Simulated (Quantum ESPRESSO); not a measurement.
# The O K edge of MgO

Periclase (MgO) in the cubic space group Fm3̄m, a = 4.217 Å. The nearest neighbours of the O atom in question are six Mg at 2.11 Å. Quantum ESPRESSO's XSpectra gave the spectrum, with PBE and dipole transitions into the empty bands. One of the 16 atoms of the repeated cell carries a full core hole. Each line is drawn as a Lorentzian of 0.4 eV half width that widens to 1.75 eV at 25 eV.

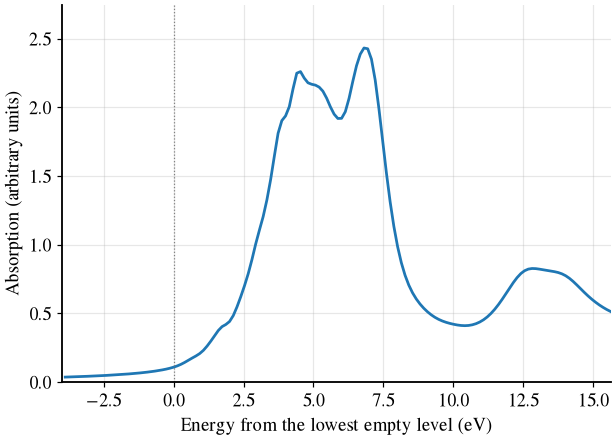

## Questions

1. At what energy does the curve first reach half of its greatest height?
2. At what energy does the absorption peak in the range shown?
3. Where does the second highest maximum lie, and how high is it beside the highest?
4. How many maxima does the curve show between 0 and 15 eV?

## Answers

1. At about 3.2 eV.
2. 6.9 eV above the lowest empty level.
3. At 4.5 eV, with 93 % of the height.
4. Three: at 4.5, 6.9 and 12.9 eV.

With holes 6.0 Å apart the shape may not be converged with the size of the cell.

Unless a measurement is named, the values are calculated.

What the underlying runs cost (PBE, MgO, cutoff 58 Ry), all on 8 MPI ranks of AMD EPYC 7571, shared host:

| program | run | atoms | k-mesh | core hole | wall time |
| --- | --- | --- | --- | --- | --- |
| Quantum ESPRESSO's pw.x | SCF | 2 | 11×11×11 | – | 7 s |
| Quantum ESPRESSO's pw.x | SCF | 16 | 4×4×4 | FCH | 67 s |
| Quantum ESPRESSO's xspectra.x | absorption spectrum | 16 | 5×5×5 | FCH | 6.5 min |

Each time is that of one step. Some steps read the files of earlier runs, which need not all be listed here.

[This study's Quantum ESPRESSO runs used version 7.5.]
